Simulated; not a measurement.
# AlSiH (triplet): one geometry, many settings

Aim: run AlSiH (triplet) at one geometry under a spread of methods and options, and see what each costs and gives.

Method: the settings change from run to run; program: unnamed code, Gaussian basis.

24 further runs of the same task are left out: 8 that didn't finish, 16 set aside as unsound or not needed.

## Step 1: The system

The geometry is a PBE0/def2-TZVP stationary point (not a proven minimum).

3 atoms, charge 0, spin multiplicity 3.

Atoms are counted from 1 here; the program's logs count them from 0.

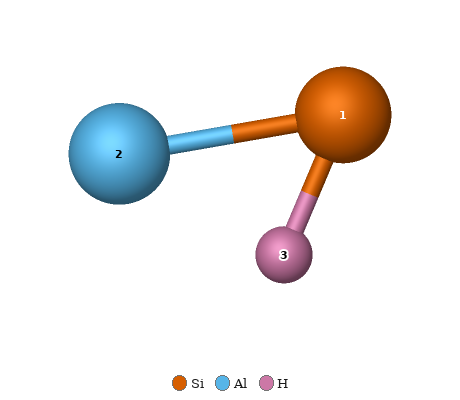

The structure; silicon orange, aluminium blue, hydrogen pink; atoms are numbered from 1 in the order of the file.

## Step 2: CCSDT on ROHF/6-31G

File in.yaml:

```yaml
crystal:
  periodic: [false, false, false]
  atoms:
    - {symbol: Si, position_ang: [0.000000, -0.035961, 1.165412]}
    - {symbol: Al, position_ang: [0.000000, -0.011793, -1.224879]}
    - {symbol: H, position_ang: [0.000000, 1.317723, 0.315431]}
basis:
  gaussian: {orbitals: 6-31G}
magnetization: {spin_polarized: false, initial_magnetization: 2}
correlation: {method: ccsdt, electrons: outside_noble_gas}
```

On the command line:

```console
dft run in.yaml --threads 1 --pin off --events-out ev --progress --plain --max-ram 2393MiB
```

Standard output (excerpt; [...] marks lines left out):

```text
Functional definition: HF
  name "HF"
  cite "Fock, Z. Phys. 61, 126 (1930) doi:10.1007/BF01340294"
  parent pbe
[...]
566 factors; integrals over basis functions are off by at most 1.2e-7 eV
[...]
mean field -14456.90833359 eV, -531.2815820149 hartree, gradient 2.9e-6 eV, S^2 2.000000; 6 other end points of the search recorded, 0 dependent functions left out
[...]
determinant -14456.90833359 eV, -531.2815820149 hartree, with singles and doubles -14459.53353250 eV, -531.3780562956 hartree
determinant -14454.54381779 eV, -531.1946876619 hartree, with singles and doubles -14457.10863604 eV, -531.2889429941 hartree
determinant -14454.29535849 eV, -531.1855569513 hartree, with singles and doubles -14456.68621697 eV, -531.2734193798 hartree
determinant -14454.10775699 eV, -531.1786627233 hartree, with singles and doubles -14456.88542088 eV, -531.2807399886 hartree
determinant -14453.82535192 eV, -531.1682845284 hartree, with singles and doubles -14456.83916745 eV, -531.2790402063 hartree
10 core orbitals not correlated: weight in the atoms' cores, before any rotation towards them, 1.000 or more for the frozen orbitals, at most 0.000 for the correlated occupied ones
reference -14456.90833359 eV, -531.2815820149 hartree; 5, 3 occupied and 13, 15 virtual orbitals, 566 factors
second order -1.85546722 eV of doubles, -0.07288995 eV of singles
cycle   1  -2.34380993 eV  change   -4.1e-1 eV  update   9.2e-2
[...]
cycle  18  -2.72958155 eV  change   -5.6e-7 eV  update   3.1e-7
Total energy: -14459.63791514 eV, -531.3818922869 hartree
```

It took 1.8 s on 1 thread of Arm Neoverse V1, shared host.

From the report: correlation -2.7296 eV; T1 0.045; largest double amplitude 0.11.

## Step 3: CCSDT(Q)/B on UHF/6-31G

Changes to in.yaml since step 2:

```diff
@@ -8,3 +8,5 @@
   gaussian: {orbitals: 6-31G}
-magnetization: {spin_polarized: false, initial_magnetization: 2}
-correlation: {method: ccsdt, electrons: outside_noble_gas}
+magnetization: {spin_polarized: true, initial_magnetization: 2}
+correlation: {method: ccsdt_q_b, electrons: outside_noble_gas}
+scf: {omitted_lower_state_checks: [cluster_reference]}
+output: {forces: true}
```

Launched as before.

Standard output (excerpt; [...] marks lines left out):

```text
Functional definition: HF
  name "HF"
  cite "Fock, Z. Phys. 61, 126 (1930) doi:10.1007/BF01340294"
  parent pbe
[...]
566 factors; integrals over basis functions are off by at most 1.2e-7 eV
[...]
mean field -14457.06832285 eV, -531.2874615117 hartree, gradient 1.7e-6 eV, S^2 2.047113; 2 other end points of the search recorded, 0 dependent functions left out
10 core orbitals not correlated: weight in the atoms' cores, before any rotation towards them, 1.000 or more for the frozen orbitals, at most 0.000 for the correlated occupied ones
reference -14457.06832285 eV, -531.2874615117 hartree; 5, 3 occupied and 13, 15 virtual orbitals, 566 factors
second order -1.73796002 eV of doubles, -0.00000000 eV of singles
cycle   1  -2.15920624 eV  change   -4.2e-1 eV  update   9.2e-2
[...]
cycle  18  -2.57054943 eV  change   -5.9e-7 eV  update   4.0e-7
perturbative correction -0.00526898 eV, -0.0001936316 hartree
[...]
Total energy: -14459.64414125 eV, -531.3821210923 hartree
Atom 0 at     0.000000    -0.035961     1.165412 Å, force     0.000000    -0.529185     1.280708 eV/Å
Atom 1 at     0.000000    -0.011793    -1.224879 Å, force    -0.000000    -0.198222    -1.195323 eV/Å
Atom 2 at     0.000000     1.317723     0.315431 Å, force    -0.000000     0.727407    -0.085385 eV/Å
Dipole moment:    -0.000000    -0.006393    -0.301476 e Å
Checks for a lower state left out: cluster_reference
```

Wall time 11 s (1 thread of Arm Neoverse V1, shared host).

From the report: ⟨S²⟩ of the determinant 2.047 (pure triplet: 2.00); correlation -2.5758 eV; T1 0.040; largest double amplitude 0.11.

## Step 4: CCSDT(Q) on UHF/6-31G

Changes to in.yaml since step 3:

```diff
@@ -9,4 +9,4 @@
 magnetization: {spin_polarized: true, initial_magnetization: 2}
-correlation: {method: ccsdt_q_b, electrons: outside_noble_gas}
-scf: {omitted_lower_state_checks: [cluster_reference]}
-output: {forces: true}
+correlation: {method: ccsdt_q, electrons: valence}
+accuracy: high
+scf: {lower_state_search: full}
```

The command is unchanged.

Standard output (excerpt; [...] marks lines left out):

```text
Functional definition: HF
  name "HF"
  cite "Fock, Z. Phys. 61, 126 (1930) doi:10.1007/BF01340294"
  parent pbe
[...]
595 factors; integrals over basis functions are off by at most 3.4e-9 eV
[...]
mean field -14457.06832287 eV, -531.2874615126 hartree, gradient 1.3e-8 eV, S^2 2.047113; 8 other end points of the search recorded, 0 dependent functions left out
determinant -14457.06832287 eV, -531.2874615126 hartree, with singles and doubles -14459.53865128 eV, -531.3782444072 hartree
determinant -14454.41073347 eV, -531.1897969035 hartree, with singles and doubles -14456.69517541 eV, -531.2737485963 hartree
10 core orbitals not correlated: weight in the atoms' cores, before any rotation towards them, 1.000 or more for the frozen orbitals, at most 0.000 for the correlated occupied ones
reference -14457.06832287 eV, -531.2874615126 hartree; 5, 3 occupied and 13, 15 virtual orbitals, 595 factors
second order -1.73796004 eV of doubles, -0.00000000 eV of singles
cycle   1  -2.15920623 eV  change   -4.2e-1 eV  update   9.2e-2
[...]
cycle  28  -2.57054905 eV  change  -3.2e-10 eV  update  8.1e-10
perturbative correction -0.00606197 eV, -0.0002227731 hartree
Total energy: -14459.64493389 eV, -531.3821502209 hartree
```

It took 3.5 s on 1 thread of Arm Neoverse V1, shared host.

From the report: ⟨S²⟩ of the determinant 2.047 (pure triplet: 2.00); correlation -2.5766 eV; T1 0.040; largest double amplitude 0.11.

## Step 5: CISDT/STO-3G

File in.yaml:

```yaml
crystal:
  periodic: [false, false, false]
  atoms:
    - {symbol: Si, position_ang: [0.000000, -0.035961, 1.165412]}
    - {symbol: Al, position_ang: [0.000000, -0.011793, -1.224879]}
    - {symbol: H, position_ang: [0.000000, 1.317723, 0.315431]}
basis:
  gaussian: {orbitals: STO-3G}
magnetization: {spin_polarized: false, initial_magnetization: 2}
correlation: {active_space: {ras: {orbitals: [13, 2, 4], electrons: 28, max_holes: 3, max_particles: 3}, fixed_orbitals: true}}
```

The command is unchanged.

Standard output:

```text
Functional definition: HF
  name "HF"
  cite "Fock, Z. Phys. 61, 126 (1930) doi:10.1007/BF01340294"
  parent pbe
  exchange = exact_x
  correlation = 0
199 factors; integrals over basis functions are off by at most 5.1e-5 eV
mean field evaluation 1: about -14285.9556 eV, gradient 8.5e0 eV
mean field evaluation 2: about -14285.9699 eV, gradient 8.5e0 eV
mean field evaluation 4: about -14286.6366 eV, gradient 9.5e-1 eV
mean field evaluation 8: about -14286.6619 eV, gradient 5.9e-3 eV
mean field -14286.66186963 eV, -525.0251398616 hartree, gradient 6.2e-6 eV, S^2 2.000000; 0 other end points of the search recorded, 0 dependent functions left out
reference -14286.66186963 eV, -525.0251398616 hartree; 15, 13 occupied and 4, 6 virtual orbitals, 199 factors
state -14288.97023108 eV, -525.1099705802 hartree
Total energy: -14288.97023108 eV, -525.1099705802 hartree
```

Wall time 2.5 s (1 thread of Arm Neoverse V1, shared host).

From the report: 213,438 determinants.

## Step 6: CCSD on ROHF/def2-SVP

File in.yaml:

```yaml
crystal:
  periodic: [false, false, false]
  atoms:
    - {symbol: Si, position_ang: [0.000000, -0.035961, 1.165412]}
    - {symbol: Al, position_ang: [0.000000, -0.011793, -1.224879]}
    - {symbol: H, position_ang: [0.000000, 1.317723, 0.315431]}
basis:
  gaussian: {orbitals: def2-SVP}
magnetization: {spin_polarized: false, initial_magnetization: 2}
correlation: {method: ccsd, electrons: all}
output: {forces: true}
```

Launched as before.

Standard output (excerpt; [...] marks lines left out):

```text
Functional definition: HF
  name "HF"
  cite "Fock, Z. Phys. 61, 126 (1930) doi:10.1007/BF01340294"
  parent pbe
[...]
377 factors; integrals over basis functions are off by at most 1.2e-3 eV
[...]
mean field -14453.92905314 eV, -531.1720954779 hartree, gradient 2.3e-6 eV, S^2 2.000000; 6 other end points of the search recorded, 0 dependent functions left out
[...]
determinant -14453.92905314 eV, -531.1720954779 hartree, with singles and doubles -14458.64375552 eV, -531.3453575947 hartree
determinant -14451.42451011 eV, -531.0800552190 hartree, with singles and doubles -14456.17322220 eV, -531.2545671698 hartree
determinant -14451.35388649 eV, -531.0774598490 hartree, with singles and doubles -14455.80892647 eV, -531.2411795485 hartree
determinant -14451.04463414 eV, -531.0660950349 hartree, with singles and doubles -14455.96608495 eV, -531.2469550163 hartree
determinant -14450.94682485 eV, -531.0625006097 hartree, with singles and doubles -14455.77636701 eV, -531.2399830103 hartree
reference -14453.92905314 eV, -531.1720954779 hartree; 15, 13 occupied and 26, 28 virtual orbitals, 377 factors
second order -3.79938249 eV of doubles, -0.08926036 eV of singles
cycle   1  -4.71427566 eV  change    4.3e-4 eV  update   1.5e-3
[...]
cycle  11  -4.71470276 eV  change   -5.9e-8 eV  update   3.7e-7
[...]
Total energy: -14458.64375590 eV, -531.3453576085 hartree
Atom 0 at     0.000000    -0.035961     1.165412 Å, force     0.000000     0.046253     0.065095 eV/Å
Atom 1 at     0.000000    -0.011793    -1.224879 Å, force    -0.000000     0.049492    -0.038509 eV/Å
Atom 2 at     0.000000     1.317723     0.315431 Å, force    -0.000000    -0.095746    -0.026586 eV/Å
Dipole moment:     0.000000     0.013992    -0.249507 e Å
```

It took 11 s on 1 thread of Arm Neoverse V1, shared host.

From the report: correlation -4.7147 eV; T1 0.019; largest double amplitude 0.08.

## Step 7: The runs in one table

Where basis and cores are those of an earlier FCI/6-31G run (-14459.6456 eV), and the state is the same kind, the miss against it is given.

```tsv
level	correlated	functions	energy (eV)	from FCI (meV)	time
CCSDT on ROHF/6-31G	outside noble gas	28	-14459.6379	7.6	1.8 s
CCSDT(Q)/B on UHF/6-31G	outside noble gas	28	-14459.6441	1.4	11 s
CCSDT(Q) on UHF/6-31G	valence	28	-14459.6449	0.6	3.5 s
CISDT/STO-3G	all	19	-14288.9702		2.5 s
CCSD on ROHF/def2-SVP	all	41	-14458.6438		11 s
```

## Step 8: Results

```
quantity                        value
    runs                            5
quickest   CCSDT on ROHF/6-31G, 1.8 s
 slowest  CCSD on ROHF/def2-SVP, 11 s
```

In words: Total energies in different bases, with other cores or another treatment of relativity can't be set against each other. CCSD on ROHF/def2-SVP took 6 times as long as CCSDT on ROHF/6-31G; the jobs differ in more than the method. Among the correlated runs with a miss given, it spans +1 to +8 meV.
